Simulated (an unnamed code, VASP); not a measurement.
# Cross-check of InSe between VASP and the unnamed code

Wanted: the spread between two codes on one cell, functional and k mesh. The cell comes out of the VASP series on this material, whose earlier steps may have relaxed, scaled or displaced it; both programs get it as it stands.

Method: plane waves, with VASP 6.6.1 beside it; relaxation of cell and atoms at LDA, in the unnamed code.

## (1) Starting point

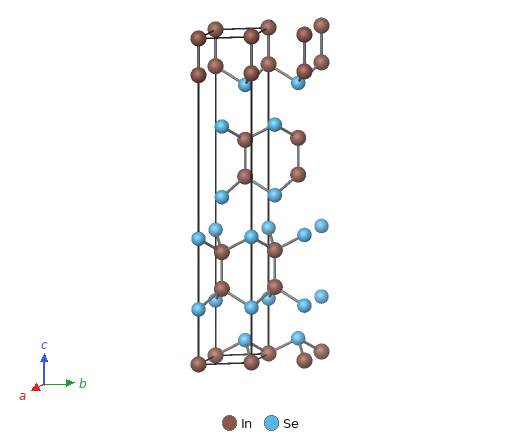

The starting structure, seen slightly off an axis (indium brown, selenium blue). 1×2×1 cells are drawn. This picture shows the conventional cell, with its axes. Bonds to atoms that aren't drawn are left out. Some periodic images of atoms are drawn too.

## (2) VASP: relaxation of cell and atoms, LDA

The relaxed volume is the usual yardstick between codes: its relative difference is about their pressure difference at one cell divided by the bulk modulus.

Lines of VASP's logs that name or quote its potential files are left out.

INCAR reads:

```
SYSTEM = InSe
PREC = Accurate
ENCUT = 450
EDIFF = 1E-07
NELM = 100
ISMEAR = 0
SIGMA = 0.03
LREAL = .FALSE.
ALGO = Normal
GGA = CA
NBANDS = 25
LORBIT = 11
LWAVE = .FALSE.
LCHARG = .FALSE.
KPAR = 4
IBRION = 2
NSW = 50
ISIF = 3
EDIFFG = -0.002
```

POSCAR reads:

```
InSe
1.0
    1.9895888798      1.1486896753      8.1230673796
   -1.9895888798      1.1486896753      8.1230673796
    0.0000000000     -2.2973793506      8.1230673796
In Se
2 2
Direct
    0.8879946364      0.8879946364      0.8879946364
    0.0006394459      0.0006394459      0.0006394459
    0.1693594734      0.1693594734      0.1693594734
    0.3860064443      0.3860064443      0.3860064443
```

KPOINTS reads:

```
Automatic mesh
0
Gamma
6 6 6
0 0 0
```

PAW data sets: In_d and Se (LDA family, release 64).

The run is started by

```sh
> mpirun -np 4 vasp_std
```

Numbers of over 12 decimals in the logs are rounded to 6 here.

The log of the run:

```text
[banner, memory and clock lines left out]
running    4 mpi-ranks, on    1 nodes
 distrk:  each k-point on    1 cores,    4 groups
 distr:  one band on    1 cores,    1 groups

 POSCAR found type information on POSCAR InSe
 POSCAR found :  2 types and       4 ions
 LDA part: xc-table for (Slater(with rela. corr.)+CA(PZ))
 , standard interpolation
 POSCAR, INCAR and KPOINTS ok, starting setup
 FFT: planning ... GRIDC
 FFT: planning ... GRID_SOFT
 FFT: planning ... GRID
 WAVECAR not read
 entering main loop
       N       E                     dE             d eps       ncg     rms          rms(c)
DAV:   1     0.317614434883E+03    0.31761E+03   -0.16296E+04  1600   0.154E+03
DAV:   2     0.192140359444E+02   -0.29840E+03   -0.29224E+03  1609   0.379E+02
DAV:   3    -0.157377474841E+02   -0.34952E+02   -0.34429E+02  2106   0.145E+02
DAV:   4    -0.171025875921E+02   -0.13648E+01   -0.13626E+01  1783   0.310E+01
DAV:   5    -0.171650445605E+02   -0.62457E-01   -0.62450E-01  2606   0.612E+00    0.712E+00
DAV:   6    -0.167148976894E+02    0.45015E+00   -0.93637E-01  2162   0.159E+01    0.435E+00
DAV:   7    -0.166713850300E+02    0.43513E-01   -0.34359E-01  2122   0.430E+00    0.109E+00
DAV:   8    -0.166658241419E+02    0.55609E-02   -0.28835E-02  2435   0.198E+00    0.583E-01
DAV:   9    -0.166650005350E+02    0.82361E-03   -0.46483E-03  1883   0.442E-01    0.141E-01
DAV:  10    -0.166650122287E+02   -0.11694E-04   -0.28816E-04  2462   0.137E-01    0.800E-02
DAV:  11    -0.166650241857E+02   -0.11957E-04   -0.58224E-05  2113   0.823E-02    0.181E-02
DAV:  12    -0.166650207499E+02    0.34358E-05   -0.10641E-05  2446   0.357E-02    0.128E-02
DAV:  13    -0.166650210943E+02   -0.34435E-06   -0.18313E-06  2059   0.825E-03    0.764E-03
DAV:  14    -0.166650211743E+02   -0.80025E-07   -0.49091E-07  1618   0.993E-03
   1 F= -.16665021E+02 E0= -.16665021E+02  d E =-.166650E+02
 curvature:   0.00 expect dE= 0.000E+00 dE for cont linesearch  0.000E+00
 trial: gam= 0.00000 g(F)=  0.172E-06 g(S)=  0.326E-06 ort = 0.000E+00 (trialstep = 0.100E+01)
 search vector abs. value=  0.497E-06
 reached required accuracy - stopping structural energy minimisation
```

Parts of OUTCAR (step 2):

```text
ion  position               nearest neighbor table
   1  0.888  0.888  0.888-   3 2.62   3 2.62   3 2.62   2 2.75
   2  0.001  0.001  0.001-   4 2.62   4 2.62   4 2.62   1 2.75
   3  0.169  0.169  0.169-   1 2.62   1 2.62   1 2.62
   4  0.386  0.386  0.386-   2 2.62   2 2.62   2 2.62

  LATTYP: Found a trigonal (rhomboedric) cell.
 ALAT       =     8.4416926937
 COS(alpha) =     0.8889042081

 Subroutine GETGRP returns: Found  6 space group operations
 (whereof  6 operations were pure point group operations)

The static configuration has the point symmetry C_3v.

 Found     32 irreducible k-points:

   k-points           NKPTS =     32   k-points in BZ     NKDIM =     32   number of bands    NBANDS=     25

   dimension x,y,z NGX =    60 NGY =   60 NGZ =   60
   dimension x,y,z NGXF=   120 NGYF=  120 NGZF=  120

   ENCUT  =  450.0 eV  33.07 Ry    5.75 a.u.  14.60 14.60 14.60*2*pi/ulx,y,z

   NELECT =      38.0000    total number of electrons

 k-points in reciprocal lattice and weights: Automatic mesh
   0.00000000  0.00000000  0.00000000       0.005
   0.16666667  0.00000000 -0.00000000       0.028
   0.33333333  0.00000000 -0.00000000       0.028
   0.50000000  0.00000000  0.00000000       0.014
   0.16666667  0.16666667 -0.00000000       0.028
   0.33333333  0.16666667  0.00000000       0.056
   0.50000000  0.16666667  0.00000000       0.056
  -0.33333333  0.16666667  0.00000000       0.056
  -0.16666667  0.16666667  0.00000000       0.028
[...]
-0.33333333  0.50000000  0.33333333       0.028
   0.50000000  0.50000000  0.50000000       0.005

 average (electrostatic) potential at core
       1 -96.2402       2 -96.2434       3 -59.9095       4 -59.9118

 E-fermi :   4.6248

 k-point     1 :       0.0000    0.0000    0.0000
  band No.  band energies     occupation
    ...
     15       2.7216      2.00000
     16       3.0471      2.00000
     17       3.0471      2.00000
     18       3.2231      2.00000
     19       3.2231      2.00000
     20       6.2254      0.00000
     21       6.4380      0.00000
     22       8.6931      0.00000
     23       8.6931      0.00000
     24       9.5245      0.00000
    ...

 k-point     2 :       0.1667    0.0000   -0.0000
  band No.  band energies     occupation
    ...
     15       1.5504      2.00000
     16       2.6347      2.00000
     17       2.7016      2.00000
     18       2.9412      2.00000
     19       3.3364      2.00000
     20       6.5758      0.00000
     21       7.0456      0.00000
     22       8.0821      0.00000
     23       8.8619      0.00000
     24       8.9389      0.00000
    ...

 k-point     3 :       0.3333    0.0000   -0.0000
  band No.  band energies     occupation
    ...
     15       0.3387      2.00000
     16       2.1732      2.00000
     17       2.3692      2.00000
     18       2.4148      2.00000
     19       3.1488      2.00000
     20       5.7798      0.00000
     21       6.4633      0.00000
     22       8.0955      0.00000
     23       8.6635      0.00000
     24       9.1646      0.00000
    ...

  Total        0.0008513      0.0008513      0.0050542      0.0000000     -0.0000000      0.0000000
  in kB        0.0122447      0.0122447      0.0726987      0.0000000     -0.0000000      0.0000000
  external PRESSURE =       0.0323961 kB  Pullay stress =       0.0000000 kB

  energy-cutoff  :      450.00
  volume of cell :      111.39
      direct lattice vectors                 reciprocal lattice vectors
     1.989588880  1.148689675  8.123067380     0.251308200  0.145092857  0.041035402
    -1.989588880  1.148689675  8.123067380    -0.251308200  0.145092857  0.041035402
     0.000000000 -2.297379351  8.123067380     0.000000000 -0.290185714  0.041035402

 POSITION                                       TOTAL-FORCE (eV/Angst)
 -----------------------------------------------------------------------------------
      0.00000      0.00000     21.63972         0.000000      0.000000     -0.000190
      0.00000      0.00000      0.01558         0.000000      0.000000     -0.000242
      0.00000      0.00000      4.12716         0.000000      0.000000      0.001514
      0.00000      0.00000      9.40667         0.000000     -0.000000     -0.001081
 -----------------------------------------------------------------------------------
    total drift:                                0.000000     -0.000000     -0.000423

  FREE ENERGIE OF THE ION-ELECTRON SYSTEM (eV)
  ---------------------------------------------------
  free  energy   TOTEN  =       -16.6650211743 eV

  energy  without entropy=      -16.6650211650  energy(sigma->0) =      -16.66502117

 reached required accuracy - stopping structural energy minimisation

 total charge
# of ion       s       p       d       tot
------------------------------------------
    1        0.875   0.706   9.884  11.465
    2        0.876   0.704   9.884  11.464
    3        1.479   2.335   0.026   3.839
    4        1.480   2.334   0.025   3.838
--------------------------------------------------
tot          4.709   6.078  19.819  30.607

[... 3 further parts left out ...]
```

## (3) the unnamed code: relaxation of cell and atoms, LDA

The unnamed code runs on its default PAW (the set named soft_2) files.

The same cell, functional (in two slightly different forms), mesh and smearing now go to the unnamed code, which takes its cutoff from its data sets.

input.yaml reads:

```yaml
crystal:
  lattice:
    - [1.9895888798, 1.1486896753, 8.1230673796]
    - [-1.9895888798, 1.1486896753, 8.1230673796]
    - [0.0, -2.2973793506, 8.1230673796]
  atoms:
    - { symbol: In, position: [0.8879946364, 0.8879946364, 0.8879946364] }
    - { symbol: In, position: [0.0006394459, 0.0006394459, 0.0006394459] }
    - { symbol: Se, position: [0.1693594734, 0.1693594734, 0.1693594734] }
    - { symbol: Se, position: [0.3860064443, 0.3860064443, 0.3860064443] }
hamiltonian:
  xc: lda
  pseudopotentials: { kind: paw }
kpoints:
  mp_grid: { grid: [6, 6, 6] }
scf:
  occupations: { method: gaussian, width: 0.03 }
relax:
  f_tol: 0.01
  max_steps: 60
  cell: { stress_tol: 0.05 }
output:
  forces: true
  stress: true
  write_density: true
  write_potential: true
  elf: true
  volumetric_format: npy
```

The run is started by

```sh
> dft run input.yaml --threads 4 --pin off --max-ram 9216MiB --backend cpu --events-out ev --progress --plain --runs-dir out
```

The log of the run:

```text
basis.fft_grid_basis auto: the FFT boxes are laid along the combinations [[1, -1, 0], [0, 1, 0], [0, -1, 1]] of the cell's own vectors, 3.979, 8.442 and 3.979 Å long. The dense box has 27×60×27 points. Along the cell's own vectors, as sized, it would have 60×60×60, 4.94 times as many. Of the 6 symmetry operations that the crystal satisfies within crystal.symmetry.tolerance (time reversal apart; of a slab, those that  [...]
Engine: dft, x86_64-unknown-linux-gnu
Pseudopotentials: kind: paw
Pseudopotential: In, paw, valence charge 13, recommended cutoff 420 eV (normal), In.paw
Pseudopotential: Se, paw, valence charge 16, recommended cutoff 420 eV (normal), Se.paw
Functional definition: SPW92
  exchange = slater_x
  correlation = pw_c
Crystal: 4 atoms, lattice volume = 111.388 Å³
Basis set: ecut = 420 eV, 2205 PW (Γ), FFT grids on a1−a2, a2, −a2+a3
Bands: 35, of which v1, the nominal top of the filled ones, is band 29 counted from 1 (28 counted from 0)
Symmetry: 6 space group operations
Space group: R3m (ITA 160), of the structure as read, at distance tolerance 4.8e-5 Å
k-points: 32 of 216 (time reversal used)
Non-local potential: In, projectors of the file, l = 0: 2, l = 1: 2, l = 2: 2, l = 3: 2
Non-local potential: Se, projectors of the file, l = 0: 2, l = 1: 2, l = 2: 3, l = 3: 1
PAW form: soft (Blöchl's): semilocal exchange-correlation on the pseudo side does not see the compensation charge
PAW frozen core: In, regenerated for the run's functional, and the local potential with it (the file was generated under x = pbe(κ = 0.804, μ = 0.219515), c = pbe(β = 0.066725))
PAW frozen core: Se, regenerated for the run's functional, and the local potential with it (the file was generated under x = pbe(κ = 0.804, μ = 0.219515), c = pbe(β = 0.066725))
PAW one-centre angular grid: In, 590 points (default); XC on 64 Gauss nodes
PAW one-centre angular grid: Se, 590 points (default); XC on 64 Gauss nodes
Initial density: superposition of atomic densities (neutral atoms: chi_scale 0, normalization atom), corrected by the library's trained network
Initial wavefunctions: pseudopotential atomic-orbital guess
Functional: x = slater, c = lda
SCF iter   1: F=—  HF=-21682.760935 eV  |F-HF|=—  |Δ(HF+E_count)|=         —  Δρ=6.89e-3  dr2=5.58e-2  ethr=1.77e-3  ⟨swp⟩=6.9  Hψ=4903  notcnv=0
preconditioner: auto → Resta (q_TF=auto, 2.447 Å⁻¹)  ε∞=3.4  [insulator: Δε(μ)=0.160 eV  Ē_g=13.921 eV  σ=0.030 eV  W_gap=1.00  n_scr=30 (ndim 8)  ℏωp=21.7 eV  f_vac=0.064  D(μ)=0.00/eV (n_scr^D=0)  ε∞_Penn≈3.4]
SCF iter   2: F=—  HF=-21682.746899 eV  |F-HF|=—  |Δ(HF+E_count)|=   1.40e-2  Δρ=2.88e-3  dr2=5.06e-3  ethr=9.62e-5  ⟨swp⟩=3.9  Hψ=2173  notcnv=0  defer=37
SCF iter   3: F=—  HF=-21682.745793 eV  |F-HF|=—  |Δ(HF+E_count)|=   1.11e-3  Δρ=9.24e-4  dr2=7.21e-4  ethr=8.72e-6  ⟨swp⟩=2.0  Hψ=1403  notcnv=0  defer=37
SCF iter   4: F=—  HF=-21682.745703 eV  |F-HF|=—  |Δ(HF+E_count)|=   9.00e-5  Δρ=2.31e-4  dr2=5.51e-5  ethr=1.24e-6  ⟨swp⟩=2.0  Hψ=1254  notcnv=0  defer=37
SCF iter   5: F=—  HF=-21682.745703 eV  |F-HF|=—  |Δ(HF+E_count)|=   6.49e-7  Δρ=4.65e-5  dr2=2.42e-6  ethr=9.51e-8  ⟨swp⟩=3.0  Hψ=2004  notcnv=0  defer=37
SCF iter   6: F=—  HF=-21682.745703 eV  |F-HF|=—  |Δ(HF+E_count)|=   7.93e-7  Δρ=9.70e-6  dr2=1.44e-7  ethr=4.18e-9  ⟨swp⟩=2.0  Hψ=2007  notcnv=0  defer=37
SCF iter   7: F=-21682.745703 eV  HF=-21682.745703 eV  |F-HF|=1.06e-9  |Δ(HF+E_count)|=   3.47e-8  Δρ=3.75e-6  dr2=2.14e-8  ethr=1.72e-10  ⟨swp⟩=8.0  Hψ=7751  notcnv=0
SCF 1 converged in 7 iterations: F = -21682.745703 eV  dr2 = 2.14e-8
  greatest PAW one-centre occupation: 1.000 electrons in one spin orbital (limit 2), on the Se atom at site 2 (counted from 0), in its partial waves of l = 2
relax step   1: F+E_penalty+E_count = -21682.74570326 eV  Δ(F+E_penalty+E_count) = +0.000e0 eV  max|allowed force component| = 2.907e-2 eV/Å  Δτ_max = 0.0000 Å  P = -0.153 GPa  Ω = 111.388 Å³  (7 SCF iters, dr2 threshold 1.00e-7 eV, accepted)
[...]
relax step   2: F+E_penalty+E_count = -21682.74559495 eV  Δ(F+E_penalty+E_count) = +1.083e-4 eV  max|allowed force component| = 3.795e-2 eV/Å  Δτ_max = 0.0116 Å  P = +0.125 GPa  Ω = 111.242 Å³  energy of the carried Pulay correction = +2.601e-5 eV  (5 SCF iters, dr2 threshold 6.84e-8 eV, rejected (line search))
[...]
relax step   3: F+E_penalty+E_count = -21682.74591062 eV  Δ(F+E_penalty+E_count) = -2.074e-4 eV  max|allowed force component| = 4.997e-4 eV/Å  Δτ_max = 0.0023 Å  P = +0.008 GPa  Ω = 111.157 Å³  energy of the carried Pulay correction = +4.117e-5 eV  (8 SCF iters, accepted)
[...]
relax step   4: F+E_penalty+E_count = -21682.74587560 eV  Δ(F+E_penalty+E_count) = +3.502e-5 eV  max|allowed force component| = 4.866e-4 eV/Å  Δτ_max = 0.0000 Å  P = +0.008 GPa  Ω = 111.157 Å³  stress off target by 1.14e-2 GPa  SCF on the basis re-selected at this cell (its energy is not comparable with the rows above)  (4 SCF iters)
basis re-selected at this cell: Δ(F+E_penalty+E_count) = +3.502e-5 eV, ΔP = +0.000 GPa vs the last step (what re-selecting the basis moved, of the pressure what is left beyond the Pulay correction that the steps carried, after the strain that the cell walked since its last selection, with what the two solves' SCF thresholds leave and, on support functions, any second-order correction that the steps lacked; it is no m [...]
SCF converged after 4 iterations
Free energy (F): -21682.745876 eV
Harris-Foulkes:  -21682.745876 eV  (|F-HF|=0.00e0)
Internal energy: -21682.745876 eV  (E = F + TS)
E sigma→0 (E₀):  -21682.745876 eV
Entropy (-TS):   -0.000000 eV (-0.000 meV/atom)
Fermi energy:    7.816724 eV
--- Per-component energies (eV) ---
  E_band       = -899.887554
  E_kinetic    = 726.849554
  E_local      = -7731.993830  (includes V_loc(G=0)·N_el)
  E_nonlocal   = -437.840893
  E_hartree    = 3561.371950
  E_xc         = -634.430437
  E_vxc        = -399.417974  (∫ρ·V_xc dr)
  E_paw        = -11685.110637  (= ΣΔE_a)
  E_vpaw       = -180.227188  (= ΣTr[D̂ρ^β])
  E_aug_tail   = -0.001150  (compensation charges beyond the density's cutoff)
  E_ewald      = -5486.594228
  E_core_change = 5.003797  (= ΣΔE_core)
  E_smearing   = -0.000000  (= −TS)
  E_closure    = 0.000000  (closes the sum)
  Σ components = -21682.745876   (vs F -21682.745876, Δ=0.00e0)
--- Forces (eV/Å), atoms counted from 1 ---
  atom   1  In    -0.00000000    -0.00000000    -0.00002043
  atom   2  In     0.00000000    -0.00000000    -0.00027829
  atom   3  Se     0.00000000     0.00000000     0.00048675
  atom   4  Se     0.00000000     0.00000000    -0.00018729
  max |Σ_I F_I| component: 7.34e-7 eV/Å
--- Stress (GPa, compression-positive) ---
        0.006387       0.000000       0.000000
        0.000000       0.006387      -0.000000
        0.000000       0.000000       0.011383
  P = ⅓ Tr σ = 0.0081 GPa (0.081 kbar)
--- Band table (eV; the first three rows and the last of 32) ---
  k-point 0: bands = [... 25 lower, 6.2480, 6.2480, 6.4223, 6.4223, 9.4220, 9.6337, 11.9019, 11.9019, ... 2 higher]
  k-point 1: bands = [... 25 lower, 5.8309, 5.9021, 6.1396, 6.5349, 9.7717, 10.2458, 11.2847, 12.0767, ... 2 higher]
  k-point 2: bands = [... 25 lower, 5.3731, 5.5605, 5.6120, 6.3432, 8.9823, 9.6585, 11.3085, 11.8730, ... 2 higher]
  k-point 31: bands = [... 25 lower, 6.1697, 6.5120, 6.5120, 7.7266, 7.9068, 9.6915, 11.7812, 11.7812, ... 2 higher]
--- Relaxed structure (3 steps of the walk, 2 accepted, 1 SCFs on fresh bases) ---
  F+E_penalty+E_count = -21682.74587560 eV   max|allowed force component| = 4.866e-4 eV/Å   (the final SCF, on the basis selected at the relaxed cell)
  cell:  # Å, volume = 111.1567 Å³
    - [1.988210, 1.147894, 8.117469]
    - [-1.988210, 1.147894, 8.117469]
    - [0, -2.295787, 8.117469]
  atoms:
    - { symbol: In, position: [0.888017, 0.888017, 0.888017] }
    - { symbol: In, position: [0.000616557, 0.000616557, 0.000616557] }
    - { symbol: Se, position: [0.169456, 0.169456, 0.169456] }
    - { symbol: Se, position: [0.385911, 0.385911, 0.385911] }
```

Wall time 7.3 s (4 threads of Intel Xeon Platinum 8488C (Sapphire Rapids), shared host); peak memory 0.52 GiB.

## (4) Comparison

Known differences besides the PAW data sets themselves: the two LDA forms differ slightly; both relaxations stop at a tolerance, which leaves soft axes loose, and VASP keeps its plane-wave basis; the data sets hold 58 valence electrons in the unnamed code (default PAW (the set named soft_2) files) and 38 in VASP; the cutoff is 420 eV in the unnamed code and 450 eV in VASP; the unnamed code makes its cores anew for this functional, VASP keeps those of its LDA data sets; the unnamed code adds a Pulay correction to the stress that steers its cell, VASP none. Total energies have different zeros and are not compared.

Both answers:

| quantity | unnamed code | VASP | difference |
| --- | --- | --- | --- |
| volume (Å³) | 111.16 | 111.39 | -0.21 % |
| edge a after relaxation, in the typed setting (Å) | 8.436 | 8.442 | -0.07 % |

The walks stopped with 0.01 GPa left in the unnamed code and 0.00 GPa in VASP; each walk ends within a tolerance, so the volume difference is uncertain by about these residues over the bulk modulus, most in soft cells.

## (5) What came out

- difference in volume (relaxation of cell and atoms, LDA): -0.21 %

In words: The difference in volume is -0.21 % (relaxation of cell and atoms, LDA), within the 1.2 % picked in this series as the mark of a large difference, as far as the stopping tolerances let one tell. Differences of this kind measure data sets and numerical settings, not the functional's error against experiment.

[Lines on the potential files, build, host, timing and source positions are cut from VASP's logs without a mark.]

[Logs are printed without paths, hosts, clocks, repeated set-up lines and the standing remarks that a program may print on its own settings, such as how far it seeks lower states.]

[Hosts, paths, dates, database ids (printed as entryN), source tags and the programs' standing remarks are cut or masked in the printed files.]
